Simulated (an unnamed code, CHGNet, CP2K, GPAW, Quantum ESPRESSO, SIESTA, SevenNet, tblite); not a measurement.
# Priceite (P2_1/c), Ca2B5H7O13 (108 atoms) in GPAW

Aim: run Priceite (P2_1/c), Ca2B5H7O13 (108 atoms) in GPAW and see how near its forces come to a plane-wave reference.

Calculated with GPAW 26.7.0; the method is named at each step.

## 1. Set-up

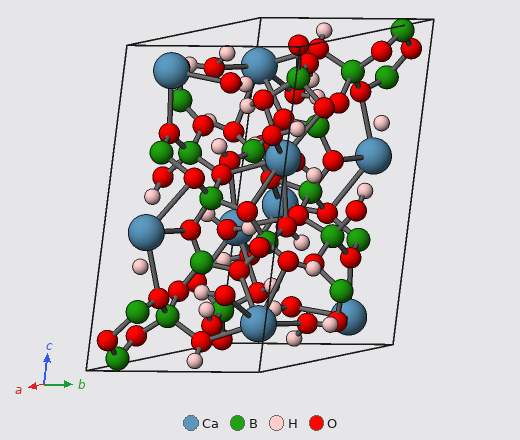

The starting structure, seen slightly off an axis (calcium blue, boron green, hydrogen pink, oxygen red). Bonds to atoms that aren't drawn are left out. Some periodic images of atoms are drawn too.

The cell holds 108 atoms: 8 Ca, 20 B, 28 H and 52 O. Its edges and angles: a = 11.580 Å, b = 6.984 Å, c = 12.352 Å, α = 90.0°, β = 110.6°, γ = 90.0°. It derives from Ca2B5H7O13 (P2_1/c), repeated 1×1×1. Ca2B5H7O13, space group P2_1/c, structure from the Crystallography Open Database, 1 x 1 x 1 conventional cells; every coordinate displaced by a Gaussian of 0.02 Å; bonds to H set to neutron lengths (C-H 1.089, N-H 1.015, O-H 0.983, B-H 1.19 Å) where the listed ones are shorter. Then every atom was moved at random, 0.05 Å r.m.s. a Cartesian component (hydrogen 0.6 of that).

The yardstick, on the same geometry:

```
method                                           : Kohn-Sham DFT, PBE, SSSP efficiency 1.3.0 pseudopotentials, plane waves (Quantum ESPRESSO 7.5); sssp-pbe-1.3.0-efficiency, cutoffs 60/480 Ry, Γ point
r.m.s. force component                           : 2.053 eV/Å
longest force                                    : 12.41 eV/Å
pressure                                         : 3.535 GPa
gap (highest filled to lowest empty level) : 4.711 eV
time                                             : 3.9 min on 2 MPI ranks of Arm Neoverse V1, shared host
CPU time                                         : 7.8 min
```

## 2. PBE, LCAO dzp, h 0.18 Å

Method: Kohn-Sham DFT, PBE, PAW, atomic orbitals (dzp).

run.py reads:

```python
import numpy as np
from ase.io import read
from gpaw import GPAW, FermiDirac
from ase.parallel import parprint as print

atoms = read("structure.xyz")
atoms.calc = GPAW(
    mode="lcao",
    basis="dzp",
    h=0.18,
    xc="PBE",
    kpts={"size": (1, 1, 1), "gamma": True},
    occupations=FermiDirac(0.05),
    maxiter=200,
    symmetry={"point_group": False},
    txt="gpaw.txt",
)
energy = atoms.get_potential_energy(force_consistent=True)
forces = atoms.get_forces()
print(f"energy {energy:.6f} eV")
print("forces (eV/A)")
for i, (a, f) in enumerate(zip(atoms, forces)):
    print(f"{i:4d} {a.symbol:2s} {f[0]:10.5f} {f[1]:10.5f} {f[2]:10.5f}")
print(f"Fermi level {atoms.calc.get_fermi_level():.4f} eV")
for k in range(len(atoms.calc.get_ibz_k_points())):
    for s in range(atoms.calc.get_number_of_spins()):
        e = atoms.calc.get_eigenvalues(kpt=k, spin=s)
        n = np.searchsorted(e, atoms.calc.get_fermi_level())
        print(f"k {k} spin {s} levels about the Fermi level:", np.round(e[max(n - 6, 0):n], 4).tolist(), "|", np.round(e[n:n + 6], 4).tolist())
```

structure.xyz reads:

```xyz
108
Lattice="11.58000 0.00000 0.00000 0.00000 6.98440 0.00000 -4.34050 0.00000 11.56425" Properties=species:S:1:pos:R:3 pbc="T T T"
Ca -2.36439 5.30717 6.70137
Ca 7.40327 1.85059 10.66420
Ca 9.72831 1.72759 4.92290
Ca -0.23062 5.11831 0.97880
Ca 1.98674 1.73039 4.42957
Ca 7.46489 5.08653 1.40853
Ca 5.29685 5.26093 7.29427
Ca -0.19859 1.82286 10.17226
B 1.33349 5.29578 4.08253
B 8.11348 1.72913 1.71336
B 5.83304 1.76147 7.50890
B -0.89633 5.26736 9.92525
B -1.30683 5.09722 3.71559
B 10.55534 1.66906 2.08145
B 8.50352 1.86218 7.75475
B -3.47392 5.42101 9.49517
B -0.11067 3.77758 5.56934
B 9.32264 0.22175 0.25349
B 7.29690 3.24977 5.98288
B -2.08708 6.76593 11.35181
B 0.79063 1.94397 7.13503
B 4.28233 5.49407 10.14717
B 6.37029 4.99936 4.29704
B 3.00305 1.53999 1.46669
B 0.32108 4.34954 8.02351
B 4.77233 0.93193 9.33871
B 6.96213 2.63521 3.59336
B 2.43771 6.11400 2.17292
H 2.87254 1.54865 7.48658
H 2.18275 5.03023 9.90131
H 4.34463 5.46061 4.11155
H 5.08753 1.89005 1.68029
H 0.49044 0.03625 8.17546
H 4.46772 3.49499 9.12905
H 6.62372 6.96994 3.38243
H 2.77929 3.46706 2.37229
H 0.83359 6.42970 5.70996
H 8.58540 2.99673 0.12281
H 6.46110 0.47913 5.94541
H -1.34463 3.94730 11.38373
H 8.76195 5.99059 4.35926
H 0.71298 2.54889 1.34700
H -1.49723 0.94611 7.15168
H 6.55816 4.42343 10.11629
H 9.34847 3.71822 2.71239
H 0.07234 0.27805 3.04891
H -2.07334 3.24432 8.86677
H 7.19564 6.76334 8.55084
H 4.53317 1.76475 5.15338
H 4.84158 5.27071 0.63592
H 2.63982 5.24193 6.43042
H 2.40104 1.76307 10.86727
H 4.47676 3.42403 4.65207
H 4.93121 6.79331 1.16718
H 2.72539 3.62127 6.90895
H 2.34238 0.20171 10.42286
[... 48 atom lines left out ...]
O 0.65025 3.15283 8.29700
O 4.39991 6.55884 9.07678
O 6.53781 3.93585 3.26794
O 2.90297 0.47997 2.49291
```

Launch:

```console
$ OMP_NUM_THREADS=1 mpirun -np 2 gpaw python run.py > output.txt
```

The log of the run:

```text
energy -684.815521 eV
forces (eV/A)
   0 Ca   -0.30364    0.24539    0.06818
   1 Ca    0.09159   -0.58383   -0.11561
   2 Ca   -0.66559   -0.76813   -0.97713
   3 Ca   -0.04519    0.66240   -0.65515
   4 Ca    0.14443    0.37061   -0.89452
   5 Ca   -0.39059    1.55761    0.31536
   6 Ca   -0.09960   -0.04791   -0.79203
   7 Ca    0.19697   -0.45789   -0.41456
   8 B     1.46966   -2.93559    0.05502
   9 B    -1.16418   -0.77270   -1.35522
  10 B     2.27899    1.28619   -2.19684
  11 B     2.33713   -0.65955   -1.20819
  12 B     3.36236    0.87136    1.95045
  13 B     5.65596   -2.76919   -2.95566
  14 B    -2.70672    1.53385    0.74423
  15 B     1.46251   -0.53864    2.17298
  16 B     4.82563    0.02297    0.23425
  17 B     2.16276    1.25653   -0.18173
  18 B    -3.80452    1.61159    0.10883
  19 B    -1.48822   -1.11586    0.48433
  20 B     1.35960   -0.05838    4.51293
  21 B    -0.37000    0.34012   -1.07384
  22 B     3.18970    0.47282   -0.19926
  23 B    -0.09758   -0.41525    1.25116
[...]
100 O    -1.69308    1.28052   -2.98537
 101 O     0.94232    0.32825    0.72241
 102 O    -1.51758    0.28483   -0.05919
 103 O    -1.75511   -0.29048   -2.27428
 104 O     1.90347   -6.78323   -0.03195
 105 O    -0.44475    0.96002    0.12248
 106 O    -0.26022   -0.54258   -0.71429
 107 O    -0.31599   -2.35030    0.43443
Fermi level 4.2224 eV
k 0 spin 0 levels about the Fermi level: [2.1958, 2.2693, 2.4878, 2.7058, 2.7751, 3.02] | [7.6973, 8.4282, 8.5824, 8.6461, 8.8293, 8.9173]
```

gpaw.txt:

```text
Input parameters:
  mode=LCAO(),
  basis={'default': 'dzp'},
  h=0.18,
  kpts=MonkhorstPack(size=(1, 1, 1), gamma=True),
  maxiter=200,
  occupations=Occupations(name='fermi-dirac', width=0.05, fixmagmom=False),
  symmetry=Symmetry(point_group=False),
  xc=XC(name='PBE')
Unit cell  # Å
| periodic |         x |        y |         z |   lengths |     angles |
|----------|-----------|----------|-----------|-----------|------------|
|      yes | 11.580000 | 0.000000 |  0.000000 | 11.580000 |  90.000000 |
|      yes |  0.000000 | 6.984400 |  0.000000 |  6.984400 | 110.573011 |
|      yes | -4.340500 | 0.000000 | 11.564250 | 12.351997 |  90.000000 |
Number of symmetries: 1
Symmetry operations  # r_c * U_cc + t_c -> r_c
|   | kind |            matrix            |
|---|------|------------------------------|
| 0 |  E   |  1, 0, 0,  0, 1, 0,  0, 0, 1 |
BZ-sampling:
  Number of BZ points: 1
  Number of IBZ points: 1
  Monkhorst-Pack size: [1, 1, 1]
  Monkhorst-Pack shift: [0, 0, 0]
[... lines left out ...]
        l=0, rc=2.2969 Bohr: 2s-dz split-valence wave
        l=1, rc=2.8906 Bohr: 2p-dz split-valence wave
        l=2, rc=5.3906 Bohr: d-type Gaussian polarization
      Number of RI-basis functions 0
Reference energy: -267950.789404  # eV
eigensolver:
density mixing:
  MSR1-Mixer
occupation numbers:
  Fermi-Dirac:
    width: 0.0500  # eV
FastPoissonSolver using
    Stencil: 8*3+1=25 point O(h^6) finite-difference Laplacian
xc functional:
  name: PBE with 2 nearest neighbor stencil
interpolation: tri-quintic # 5. degree polynomial
convergence criteria:
- Maximum [total energy] change in last 3 cyles: 0.0005 eV / valence electron
- Maximum integral of absolute [dens]ity change: 0.0001 electrons / valence electron
- Maximum integral of absolute [eigenst]ate change: 4e-08 eV^2 / valence electron
maximum number of iterations: 200
SCF iterations
|iter     |      energy | eigst |  dens |
|---------|-------------|-------|-------|
|iter:   1| -713.020241 |      c|       |
|iter:   2| -705.960171 |      c| -0.92 |
|iter:   3| -684.520897 |      c| -0.97 |
|iter:   4| -684.744666 |      c| -1.55 |
|iter:   5| -684.818052 |      c| -1.89 |
|iter:   6| -684.816013c|      c| -2.82 |
|iter:   7| -684.815522c|      c| -3.21 |
|iter:   8| -684.815523c|      c| -3.68 |
|iter:   9| -684.815521c|      c| -4.20c|
Converged in 9 steps
Energy contributions relative to reference atoms: (reference = -267950.789404)
Energy contributions:
  Kinetic:         738.969308
  Coulomb:        -715.728047
  Zero:             13.278781
  External:          0.000000
  Xc:             -721.335563
  Entropy:          -0.000000
  Spinorbit:         0.000000
  ----------------------------
  Free energy:    -684.815521
  Extrapolated:   -684.815521
dipole moment: (-15.930320, 0.754709, 13.067619)  # |e|*Ang
Fermi level: 4.222
Eigenvalues  # (at kpt = [0.000, 0.000, 0.000])
| band index |      eig [eV] | occ [0-2] |
|------------|---------------|-----------|
|          0 |       -36.026 |     2.000 |
|        ... |               |           |
|        232 |         2.133 |     2.000 |
|        233 |         2.183 |     2.000 |
[...]
|        247 |         9.066 |     0.000 |
|        ... |               |           |
|        291 |        11.314 |     0.000 |
Gap: 4.677 eV
Transition (v -> c):
  (s=0, k=0, n=239, [0.00, 0.00, 0.00]) -> (s=0, k=0, n=240, [0.00, 0.00, 0.00])
No difference between direct/indirect transitions
```

Banners, paths, timers and routine set-up lines are dropped from the logs unmarked, and long logs keep their key lines alone; longer cuts are marked.

Numbers from this run, and their distance from the reference:

* r.m.s. force component: 2.226 eV/Å
* r.m.s. difference of force components: 321 meV/Å
* longest difference of force vectors: 1243 meV/Å
* force difference over r.m.s. force: 15.63 %
* slope of forces against the reference's: 1.076
* correlation of force components: 0.992
* gap (highest filled to lowest empty level): 4.677 eV
* gap difference: -0.0337 eV

Length of the force difference by element (eV/Å):

```
element  atoms   mean  most
      B     20   0.27  0.55
     Ca      8  0.066  0.12
      H     28   0.65   1.2
      O     52   0.56   1.1
```

Levels nearest the highest filled one (eV from it): -0.82, -0.75, -0.53, -0.31, -0.24, 0.00, 4.68, 5.41, 5.56, 5.63, 5.81, 5.90.

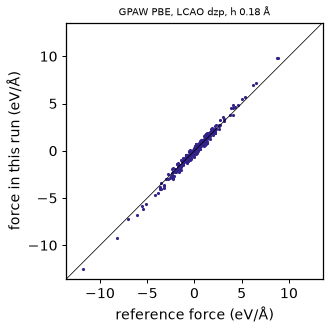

Force components against those of the reference; the line marks equality.

Local excerpt of 9 atoms (numbers count through the whole input) about O58, which bears the longest force; x, y, z are measured from there.

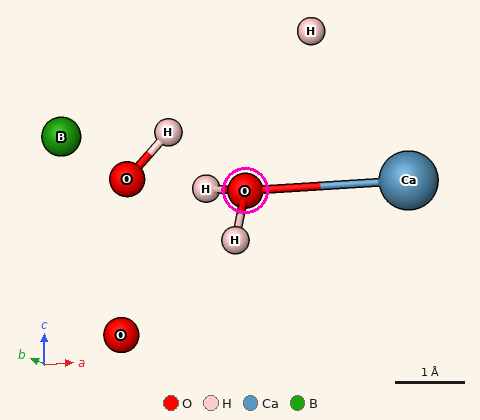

The atoms of the table, within 3.0 Å (arrows a, b, c point along x, y, z); some may hide others; the central atom is ringed.

```
atom      x      y      z  distance (Å)  bonds     Fx      Fy  Fz (eV/Å)
 O58   0.00   0.00   0.00          0.00      3   4.56  -12.55       0.67
 H54  -0.33   0.78  -0.07          0.85      1  -4.72    9.84      -1.56
 H50  -0.42  -0.75  -0.60          1.05      1   0.18    2.29       0.91
 Ca6   2.20  -0.93   0.17          2.40      8  -0.39    1.56       0.32
 H35   1.36   0.95   2.15          2.72      1   0.15    0.48      -0.16
 O72  -1.76   0.46  -2.11          2.79      3  -0.73    0.28      -0.51
O104  -0.86   2.73  -0.19          2.86      3  -1.76   -0.29      -2.27
 H32  -0.17   2.86   0.45          2.90      1   1.54    0.32       1.75
 B28  -2.82   0.10   0.94          2.98      3   3.80    2.32       5.44
```

Atoms are counted from 1 here, from 0 in the log.

Forces lie 16 % from the reference's.

## 3. RPBE, LCAO dzp, h 0.18 Å

Method: Kohn-Sham DFT, RPBE, PAW, atomic orbitals (dzp).

run.py, as its differences from that of step 2:

```diff
@@ -10,3 +10,3 @@
     h=0.18,
-    xc="PBE",
+    xc="RPBE",
     kpts={"size": (1, 1, 1), "gamma": True},
```

structure.xyz is that of step 2.

The log of the run:

```text
energy -651.417907 eV
forces (eV/A)
   0 Ca   -0.27457    0.26203    0.06185
   1 Ca    0.08213   -0.57679   -0.10449
   2 Ca   -0.71072   -0.78896   -0.98716
   3 Ca   -0.01628    0.66021   -0.68252
   4 Ca    0.16371    0.35969   -0.90102
   5 Ca   -0.41750    1.55605    0.31522
   6 Ca   -0.10406   -0.04086   -0.81973
   7 Ca    0.20117   -0.45669   -0.42084
   8 B     1.44749   -2.95402    0.03929
   9 B    -1.14316   -0.75980   -1.37093
  10 B     2.32866    1.30891   -2.23216
  11 B     2.32503   -0.65942   -1.21239
[...]
103 O    -1.48628   -0.18973   -2.20279
 104 O     2.00775   -6.90429    0.06200
 105 O    -0.53115    0.93467    0.00797
 106 O    -0.35116   -0.51968   -0.84962
 107 O    -0.23570   -2.35201    0.57287
Fermi level 4.3839 eV
k 0 spin 0 levels about the Fermi level: [2.3653, 2.4371, 2.6642, 2.8789, 2.9519, 3.1983] | [8.0683, 8.7264, 8.9246, 8.9926, 9.0995, 9.2347]
```

gpaw.txt:

```text
Input parameters:
  mode=LCAO(),
  basis={'default': 'dzp'},
  h=0.18,
  kpts=MonkhorstPack(size=(1, 1, 1), gamma=True),
  maxiter=200,
  occupations=Occupations(name='fermi-dirac', width=0.05, fixmagmom=False),
  symmetry=Symmetry(point_group=False),
  xc=XC(name='RPBE')
[... lines left out ...]
  Fermi-Dirac:
[... lines left out ...]
convergence criteria:
- Maximum [total energy] change in last 3 cyles: 0.0005 eV / valence electron
[... lines left out ...]
Converged in 9 steps
[... lines left out ...]
  Free energy:    -651.417907
[... lines left out ...]
dipole moment: (-15.936353, 0.751305, 13.082700)  # |e|*Ang
Fermi level: 4.384
Eigenvalues  # (at kpt = [0.000, 0.000, 0.000])
| band index |      eig [eV] | occ [0-2] |
|------------|---------------|-----------|
|          0 |       -36.059 |     2.000 |
|        ... |               |           |
|        232 |         2.306 |     2.000 |
|        233 |         2.355 |     2.000 |
[...]
|        247 |         9.364 |     0.000 |
|        ... |               |           |
|        291 |        11.541 |     0.000 |
Gap: 4.870 eV
Transition (v -> c):
  (s=0, k=0, n=239, [0.00, 0.00, 0.00]) -> (s=0, k=0, n=240, [0.00, 0.00, 0.00])
No difference between direct/indirect transitions
```

Numbers from this run, and their distance from the reference:

| Item | Value |
| --- | --- |
| r.m.s. force component | 2.231 eV/Å |
| r.m.s. difference of force components | 313.4 meV/Å |
| longest difference of force vectors | 1143 meV/Å |
| force difference over r.m.s. force | 15.27 % |
| slope of forces against the reference's | 1.079 |
| correlation of force components | 0.9927 |
| gap (highest filled to lowest empty level) | 4.87 eV |
| gap difference | 0.159 eV |

Against the first run (16 %), the force difference from the reference is 15 %; the model has changed, so this is no error of the program alone.

## 4. PBE, LCAO sz(dzp), h 0.18 Å

Method: Kohn-Sham DFT, PBE, PAW, atomic orbitals (sz(dzp)).

run.py, as its differences from that of step 3:

```diff
@@ -3,3 +3,2 @@
 from gpaw import GPAW, FermiDirac
-from ase.parallel import parprint as print
 
@@ -8,5 +7,5 @@
     mode="lcao",
-    basis="dzp",
+    basis="sz(dzp)",
     h=0.18,
-    xc="RPBE",
+    xc="PBE",
     kpts={"size": (1, 1, 1), "gamma": True},
```

structure.xyz is that of step 3.

Launch:

```console
$ OMP_NUM_THREADS=1 python run.py > output.txt
```

The log of the run:

```text
energy -591.154386 eV
forces (eV/A)
   0 Ca   -0.46805    0.48797    0.44039
   1 Ca    0.12902   -0.50111   -0.44915
   2 Ca   -0.67244   -1.05352   -1.43634
   3 Ca   -0.06800    0.59774   -0.40701
   4 Ca    0.53589    0.39627   -0.98740
   5 Ca   -0.74844    1.84530    0.22971
[...]
105 O    -0.65322    0.03937   -1.23319
 106 O    -0.51881    0.43135   -2.30739
 107 O    -0.02362   -2.03396    1.99143
Fermi level 4.7518 eV
k 0 spin 0 levels about the Fermi level: [2.6083, 2.636, 2.8574, 2.9984, 3.1767, 3.4584] | [8.2379, 8.8269, 8.9996, 9.1696, 9.2298, 9.298]
```

gpaw.txt:

```text
Input parameters:
  mode=LCAO(),
  basis={'default': 'sz(dzp)'},
  h=0.18,
  kpts=MonkhorstPack(size=(1, 1, 1), gamma=True),
  maxiter=200,
  occupations=Occupations(name='fermi-dirac', width=0.05, fixmagmom=False),
[... lines left out ...]
  Fermi-Dirac:
[... lines left out ...]
convergence criteria:
- Maximum [total energy] change in last 3 cyles: 0.0005 eV / valence electron
[... lines left out ...]
Converged in 9 steps
[... lines left out ...]
  Free energy:    -591.154386
[... lines left out ...]
Fermi level: 4.752
[... lines left out ...]
|        ... |               |           |
|        291 |        12.202 |     0.000 |
Gap: 4.779 eV
Transition (v -> c):
  (s=0, k=0, n=239, [0.00, 0.00, 0.00]) -> (s=0, k=0, n=240, [0.00, 0.00, 0.00])
No difference between direct/indirect transitions
```

Compared with the plane-wave run:

| Quantity | Value |
| --- | --- |
| r.m.s. force component | 3.344 eV/Å |
| r.m.s. difference of force components | 1908 meV/Å |
| longest difference of force vectors | 6880 meV/Å |
| force difference over r.m.s. force | 92.92 % |
| slope of forces against the reference's | 1.394 |
| correlation of force components | 0.8562 |
| gap (highest filled to lowest empty level) | 4.779 eV |
| gap difference | 0.0685 eV |

This is a coarse setting, run to see what it loses.

Against the first run (16 %), the force difference from the reference is 93 %, with 420 basis functions against 1308: the smaller basis costs accuracy.

(Continued in part 2 of 2.)

[Also dropped from logs without a mark: logging warnings of Python, and SIESTA's first energy breakdown and zero terms.]

[Logs are printed without paths, hosts, clocks, repeated set-up lines and the standing remarks that a program may print on its own settings, such as how far it seeks lower states.]

[Hosts, paths, dates, database ids (printed as entryN), source tags and the programs' standing remarks are cut or masked in the printed files.]
